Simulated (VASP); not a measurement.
# Electron bands of YSb, by element

YSb, cubic, space group Fm3̄m (No. 225), a = 6.165 Å. A TB-mBJ calculation by VASP (a plane-wave cutoff of 350 eV and 6 × 6 × 6 k-points). The size of the dots shows how much of each state lies on each element, as shares of the weight projected on atoms.

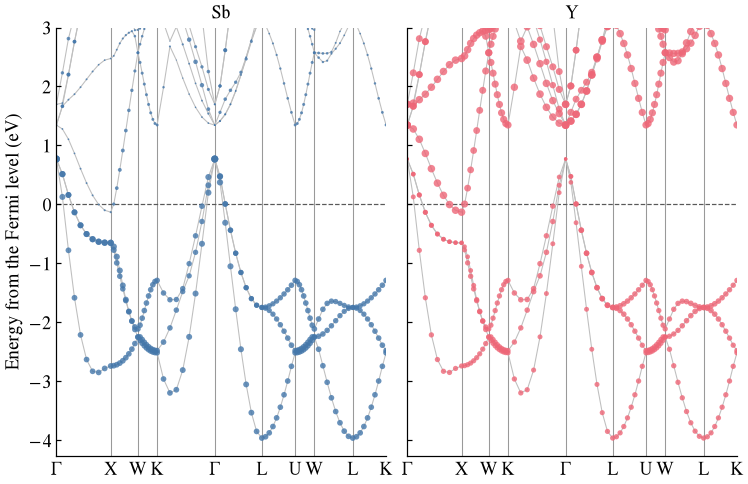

Within 0.3 eV of the Fermi level the states on these lines have 61 % of their weight on Y and 39 % on Sb. No spin–orbit coupling is included, which for Sb changes the bands noticeably.

Run time: 35 s on 4 MPI ranks of Intel Xeon Platinum 8259CL at 2.50GHz (Skylake/Cascade Lake), shared host (VASP, SCF and bands, TB-mBJ, YSb, 2 atoms, k-mesh 6×6×6, cutoff 350 eV).
